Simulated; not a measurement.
**Ta: a listed cell, distorted in several ways**

A set of self-consistent runs on Ta under swapped elements, distortions that keep the symmetry, to map its energy surface near the listed cell.

Method: DFT PBE, scalar-relativistic, plane waves, PAW.

1 further run of the same task is left out (set aside as unsound or not needed).

## (1) The structure to begin with

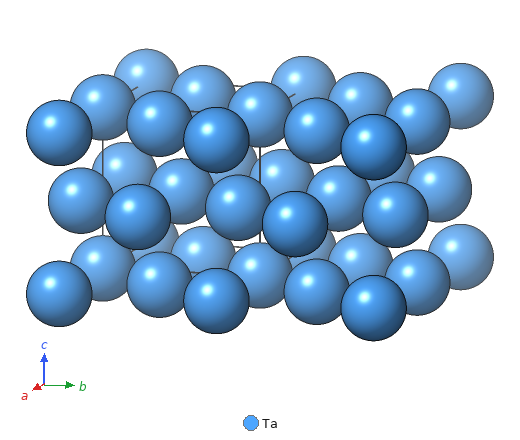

Start, viewed slightly off an axis; tantalum blue. 2×2×1 cells are drawn. Atoms on the faces are drawn again on the opposite ones. The cell drawn here is the conventional one.

Coordinates:

```
Ta
1.0
     0.00000    2.11000    2.11000
     2.11000    0.00000    2.11000
     2.11000    2.11000    0.00000
Ta
1
Direct
  0.00000 0.00000 0.00000
```

The structure comes from the Crystallography Open Database.

## (2) A change within the space group

Against the listed cell: strain xx, yy, zz, yz, xz, xy = -1.9, -1.9, -1.9, +0.0, +0.0, +0.0 %.

File input.yaml:

```yaml
crystal:
  lattice:
    - [0.0, 2.0701843, 2.0701843]
    - [2.0701843, 0.0, 2.0701843]
    - [2.0701843, 2.0701843, 0.0]
  atoms:
    - { symbol: Ta, position: [0.0, 0.0, 0.0] }
basis:
  ecutwfc: 420
kpoints:
  mp_grid: { grid: [18, 18, 18] }
hamiltonian:
  xc: pbe
scf:
  occupations: { method: gaussian, width: 0.1 }
output:
  forces: true
  stress: true
  eigenvalues: true
  populations: true
```

Started as:

```console
$ dft run input.yaml --threads 1 --pin off --max-ram 1331MiB --backend cpu --events-out ev --progress --plain --runs-dir out
```

The program printed (excerpt; [...] marks lines left out):

```text
Warning: RAYON_NUM_THREADS=1 ignored (pool sized by the plan → 1); use --threads N
[...]
Pseudopotentials: kind: paw
Pseudopotential: Ta, paw, valence charge 13, recommended cutoff 420 eV (normal), Ta.paw
Functional definition: PBE
[...]
Crystal: 1 atoms, lattice volume = 17.744 Å³
Basis set: ecut = 420 eV, 331 PW (Γ), exchange–correlation on 40×40×40 points (8 copies of the dense FFT grid, shifted against one another)
Bands: 11, of which v1, the nominal top of the filled ones, is band 7 counted from 1 (6 counted from 0)
Symmetry: 48 space group operations
Space group: Fm-3m (ITA 225), of the structure as read, at distance tolerance 2.6e-5 Å
k-points: 195 of 5832
[...]
SCF iter   1: F=—  HF=-9931.972261 eV  |F-HF|=—  |Δ(HF+E_count)|=         —  Δρ=2.75e-3  dr2=4.99e-4  ethr=1.77e-3  ⟨swp⟩=5.1  Hψ=12038  notcnv=0
[...]
SCF iter   6: F=-9931.972436 eV  HF=-9931.972436 eV  |F-HF|=8.97e-10  |Δ(HF+E_count)|=   1.02e-8  Δρ=5.51e-6  dr2=1.79e-9  ethr=1.68e-10  ⟨swp⟩=2.8  Hψ=7852  notcnv=0
[...]
SCF converged after 6 iterations
Free energy (F): -9931.972436 eV
[...]
E sigma→0 (E₀):  -9931.969060 eV
Entropy (-TS):   -0.006752 eV (-6.752 meV/atom)
Fermi energy:    19.361169 eV
[...]
--- Forces (eV/Å), atoms counted from 1 ---
  atom   1  Ta    -0.00000000    -0.00000000    -0.00000000
[...]
--- Stress (GPa, compression-positive) ---
       12.509644      -0.000000       0.000000
        0.000000      12.509644      -0.000000
       -0.000000      -0.000000      12.509644
  P = ⅓ Tr σ = 12.5096 GPa (125.096 kbar)
--- Band table (eV; the first three rows and the last of 195) ---
  k-point 0: bands = ["-48.0817", "-14.0189", "-14.0189", "-14.0189", "10.9989", "19.7726", "19.7726", "19.7726", "23.0161", "23.0161", "31.6228"]
[...]
--- Löwdin populations: 1 site ---
  site symbol       q [e]
     0     Ta     12.9023
  spilling = 0.007515 (of n_electrons = 13.000000)
```

Run time: 2.6 s. Hardware: 1 thread of an x86-64 CPU, shared host; peak memory 0.41 GiB.

Site by site:

```csv
atom,Löwdin electrons
Ta1,12.90
```

## (3) A run with other settings

input.yaml, as its differences from that of step 2:

```diff
@@ -10,3 +10,3 @@
 kpoints:
-  mp_grid: { grid: [18, 18, 18] }
+  mp_grid: { grid: [18, 17, 19] }
 hamiltonian:
@@ -15,6 +15,6 @@
   occupations: { method: gaussian, width: 0.1 }
+  max_iter: 50
 output:
   forces: true
+  eigenvalues: true
   stress: true
-  eigenvalues: true
-  populations: true
```

Started as:

```console
$ dft run input.yaml --threads 1 --pin off --max-ram 1331MiB --backend cpu --events-out ev --progress --plain --runs-dir out
```

The program printed (excerpt; [...] marks lines left out):

```text
Warning: crystal.symmetry: narrowed to the stabiliser of the k-point mesh — unitary ops 48 → 2; excluded 46 operations that carry a point of the 18×17×19 mesh (shift [0, 0, 0]) off the mesh (the run samples exactly the mesh kpoints.mp_grid names, as under crystal.symmetry.detect: false, [...]
Warning: RAYON_NUM_THREADS=1 ignored (pool sized by the plan → 1); use --threads N
[...]
[... 3 set-up lines as earlier in the session ...]
[...]
Crystal: 1 atoms, lattice volume = 17.744 Å³
Basis set: ecut = 420 eV, 331 PW (Γ), exchange–correlation on 40×40×40 points (8 copies of the dense FFT grid, shifted against one another)
Bands: 11, of which v1, the nominal top of the filled ones, is band 7 counted from 1 (6 counted from 0)
Symmetry: 2 space group operations
k-points: 2908 of 5814
[...]
SCF iter   1: F=—  HF=-9931.972856 eV  |F-HF|=—  |Δ(HF+E_count)|=         —  Δρ=2.87e-3  dr2=5.84e-4  ethr=1.77e-3  ⟨swp⟩=5.2  Hψ=179797  notcnv=0
[...]
SCF iter   6: F=-9931.973036 eV  HF=-9931.973036 eV  |F-HF|=7.17e-10  |Δ(HF+E_count)|=   7.81e-9  Δρ=4.95e-6  dr2=1.45e-9  ethr=1.32e-10  ⟨swp⟩=2.7  Hψ=111221  notcnv=0
[...]
SCF converged after 6 iterations
Free energy (F): -9931.973036 eV
[...]
E sigma→0 (E₀):  -9931.970030 eV
Entropy (-TS):   -0.006014 eV (-6.014 meV/atom)
Fermi energy:    19.352265 eV
[...]
--- Forces (eV/Å), atoms counted from 1 ---
  atom   1  Ta     0.00000000     0.00000000     0.00000000
[...]
--- Stress (GPa, compression-positive) ---
       12.658728      -0.036821       0.035100
       -0.036821      12.636851      -0.023761
        0.035100      -0.023761      12.666901
  P = ⅓ Tr σ = 12.6542 GPa (126.542 kbar)
--- Band table (eV; the first three rows and the last of 2908) ---
  k-point 0: bands = ["-48.0840", "-14.0220", "-14.0211", "-14.0199", "10.9988", "19.7714", "19.7720", "19.7725", "23.0146", "23.0151", "31.6239"]
[...]
```

It took 26 s on 1 thread of an x86-64 CPU, shared host; peak memory 0.93 GiB.

## (4) Can this result be trusted?

The run converged and reported no error, with warnings (symmetry narrowed by mesh). Its log warns: «crystal.symmetry: narrowed to the stabiliser of the k-point mesh — unitary ops 48 → 2; excluded 46 operations that carry a point of the 18×17×19 mesh (shift [0, 0 ...»

Look at the input: kpoints.mp_grid.grid is [18, 17, 19]. The risk: uneven k-mesh. Here it did no harm, as the sound run's energy shows (within 1 meV an atom).

The way back: set kpoints.mp_grid.grid to [18, 18, 18].

| run | ending | energy change | pressure (GPa) | gap (eV) | force (eV/Å) | cycles | time |
| --- | --- | --- | --- | --- | --- | --- | --- |
| step 2 | converged | 0 | 12.5 | 0.00 | 0.00 | 6 | 2.6 s |
| altered | converged | -0.6 meV/atom | 12.7 | 0.00 | 0.00 | 6 | 26 s |

Changing the k-point mesh moves the energy by -0.6 meV/atom. The energy is not variational in the mesh, so the sign tells nothing. Cost: 26 s against 2.6 s.

## (5) One element swapped, cell strained: Ta → Re, first probe

The change: Re takes all sites of Ta, and lengths are scaled by 0.933 as a first guess of the size; strain xx, yy, zz, yz, xz, xy = -0.5, -0.5, -0.5, +0.0, +0.0, +0.0 %.

File input.yaml:

```yaml
crystal:
  lattice:
    - [0.0, 1.9591161093, 1.9591161093]
    - [1.9591161093, 0.0, 1.9591161093]
    - [1.9591161093, 1.9591161093, 0.0]
  atoms:
    - { symbol: Re, position: [0.0, 0.0, 0.0] }
basis:
  ecutwfc: 420
kpoints:
  mp_grid: { grid: [8, 8, 8] }
hamiltonian:
  xc: pbe
scf:
  occupations: { method: gaussian, width: 0.1 }
output:
  forces: true
  stress: true
  eigenvalues: true
```

Started as:

```console
$ dft run input.yaml --threads 1 --pin off --max-ram 1331MiB --backend cpu --events-out ev --progress --plain --runs-dir out
```

The program printed (excerpt; [...] marks lines left out):

```text
[...]
SCF converged after 6 iterations
Free energy (F): -10867.989690 eV
[...]
E sigma→0 (E₀):  -10867.986789 eV
Entropy (-TS):   -0.005802 eV (-5.802 meV/atom)
Fermi energy:    23.835487 eV
[...]
--- Forces (eV/Å), atoms counted from 1 ---
  atom   1  Re    -0.00000000    -0.00000000     0.00000000
[...]
--- Stress (GPa, compression-positive) ---
       -1.370908       0.000000      -0.000000
        0.000000      -1.370908      -0.000000
        0.000000      -0.000000      -1.370908
  P = ⅓ Tr σ = -1.3709 GPa (-13.709 kbar)
--- Band table (eV; the first three rows and the last of 29) ---
  k-point 0: bands = ["-56.3771", "-17.6951", "-17.6951", "-17.6951", "13.6704", "21.8077", "21.8077", "21.8077", "24.9185", "24.9185", "36.6506", "42.1320"]
[...]
```

Run time: 0.56 s. Hardware: 1 thread of an x86-64 CPU, shared host; peak memory 0.36 GiB.

## (6) Substitution of an element, cell strained: Ta → Re

input.yaml, as its differences from that of step 5:

```diff
@@ -10,3 +10,3 @@
 kpoints:
-  mp_grid: { grid: [8, 8, 8] }
+  mp_grid: { grid: [18, 18, 18] }
 hamiltonian:
```

Started as:

```console
$ dft run input.yaml --threads 1 --pin off --max-ram 1331MiB --backend cpu --events-out ev --progress --plain --runs-dir out
```

The program printed (excerpt; [...] marks lines left out):

```text
Warning: RAYON_NUM_THREADS=1 ignored (pool sized by the plan → 1); use --threads N
[...]
[... 1 set-up line as earlier in the session ...]
Pseudopotential: Re, paw, valence charge 15, recommended cutoff 420 eV (normal), Re.paw
[... 1 set-up line as earlier in the session ...]
[...]
Crystal: 1 atoms, lattice volume = 15.039 Å³
Basis set: ecut = 420 eV, 283 PW (Γ), exchange–correlation on 40×40×40 points (8 copies of the dense FFT grid, shifted against one another)
Bands: 12, of which v1, the nominal top of the filled ones, is band 8 counted from 1 (7 counted from 0)
[... 1 set-up line as earlier in the session ...]
Space group: Fm-3m (ITA 225), of the structure as read, at distance tolerance 2.5e-5 Å
k-points: 195 of 5832
[...]
SCF iter   1: F=—  HF=-10868.013137 eV  |F-HF|=—  |Δ(HF+E_count)|=         —  Δρ=6.12e-3  dr2=1.45e-3  ethr=1.77e-3  ⟨swp⟩=5.0  Hψ=12216  notcnv=0
[...]
SCF iter   6: F=-10868.014018 eV  HF=-10868.014018 eV  |F-HF|=1.67e-9  |Δ(HF+E_count)|=   1.34e-8  Δρ=6.40e-6  dr2=2.48e-9  ethr=2.20e-10  ⟨swp⟩=2.8  Hψ=8325  notcnv=0
[...]
SCF converged after 6 iterations
Free energy (F): -10868.014018 eV
[...]
E sigma→0 (E₀):  -10868.011808 eV
Entropy (-TS):   -0.004419 eV (-4.419 meV/atom)
Fermi energy:    23.639069 eV
[...]
--- Forces (eV/Å), atoms counted from 1 ---
  atom   1  Re    -0.00000000    -0.00000000     0.00000000
[...]
--- Stress (GPa, compression-positive) ---
       -0.773933       0.000000      -0.000000
       -0.000000      -0.773933      -0.000000
       -0.000000       0.000000      -0.773933
  P = ⅓ Tr σ = -0.7739 GPa (-7.739 kbar)
--- Band table (eV; the first three rows and the last of 195) ---
  k-point 0: bands = ["-56.4115", "-17.7254", "-17.7254", "-17.7254", "13.6696", "21.7973", "21.7973", "21.7973", "24.8978", "24.8978", "36.6676", "42.1252"]
[...]
```

Run time: 2.7 s. Hardware: 1 thread of an x86-64 CPU, shared host; peak memory 0.4 GiB.

## (7) A distortion that keeps the symmetry

What differs from the listed cell: strain xx, yy, zz, yz, xz, xy = +3.5, +3.5, +3.5, +0.0, +0.0, +0.0 %.

File input.yaml:

```yaml
crystal:
  lattice:
    - [0.0, 2.1840821, 2.1840821]
    - [2.1840821, 0.0, 2.1840821]
    - [2.1840821, 2.1840821, 0.0]
  atoms:
    - { symbol: Ta, position: [0.0, 0.0, 0.0] }
basis:
  ecutwfc: 420
kpoints:
  mp_grid: { grid: [18, 18, 18] }
hamiltonian:
  xc: pbe
scf:
  occupations: { method: gaussian, width: 0.1 }
output:
  forces: true
  stress: true
  eigenvalues: true
```

Started as:

```console
$ dft run input.yaml --threads 1 --pin off --max-ram 1331MiB --backend cpu --events-out ev --progress --plain --runs-dir out
```

The program printed (excerpt; [...] marks lines left out):

```text
Warning: RAYON_NUM_THREADS=1 ignored (pool sized by the plan → 1); use --threads N
[...]
[... 3 set-up lines as earlier in the session ...]
[...]
Crystal: 1 atoms, lattice volume = 20.837 Å³
Basis set: ecut = 420 eV, 411 PW (Γ), exchange–correlation on 48×48×48 points (8 copies of the dense FFT grid, shifted against one another)
Bands: 11, of which v1, the nominal top of the filled ones, is band 7 counted from 1 (6 counted from 0)
[... 1 set-up line as earlier in the session ...]
Space group: Fm-3m (ITA 225), of the structure as read, at distance tolerance 2.8e-5 Å
k-points: 195 of 5832
[...]
SCF iter   1: F=—  HF=-9931.904380 eV  |F-HF|=—  |Δ(HF+E_count)|=         —  Δρ=3.26e-3  dr2=1.50e-3  ethr=1.77e-3  ⟨swp⟩=5.1  Hψ=12011  notcnv=0
[...]
SCF iter   6: F=-9931.904441 eV  HF=-9931.904441 eV  |F-HF|=2.64e-9  |Δ(HF+E_count)|=   2.96e-8  Δρ=9.25e-6  dr2=6.56e-9  ethr=7.69e-10  ⟨swp⟩=4.9  Hψ=6642  notcnv=0
[...]
SCF converged after 6 iterations
Free energy (F): -9931.904441 eV
[...]
E sigma→0 (E₀):  -9931.900975 eV
Entropy (-TS):   -0.006933 eV (-6.933 meV/atom)
Fermi energy:    16.074976 eV
[...]
--- Forces (eV/Å), atoms counted from 1 ---
  atom   1  Ta    -0.00000000    -0.00000000     0.00000000
[...]
--- Stress (GPa, compression-positive) ---
      -15.960369       0.000000       0.000000
        0.000000     -15.960369       0.000000
       -0.000000      -0.000000     -15.960369
  P = ⅓ Tr σ = -15.9604 GPa (-159.604 kbar)
--- Band table (eV; the first three rows and the last of 195) ---
  k-point 0: bands = ["-51.7768", "-17.8715", "-17.8715", "-17.8715", "8.4123", "16.5418", "16.5418", "16.5418", "19.1390", "19.1390", "27.9682"]
[...]
```

Run time: 2 s. Hardware: 1 thread of an x86-64 CPU, shared host; peak memory 0.43 GiB.

## (8) Results

```
step                                                case  energy (meV/atom)  pressure (GPa)  largest force (eV/Å)  gap on the mesh (eV)
   2                     a change within the space group               +0.0            12.5                  0.00                  0.00
   6  substitution of an element, cell strained: Ta → Re                n/a            -0.8                  0.00                  0.00
   7                a distortion that keeps the symmetry              +68.1           -16.0                  0.00                  0.00
```

Energies are counted from step 2, with the smearing taken to zero. Other atoms or functionals have another zero of energy (n/a). A gap of 0.00 means none on the mesh at this level.

In words: The distorted cells of the listed formula and level show no gap on the mesh. Spin-orbit coupling is left out for Re, Ta.
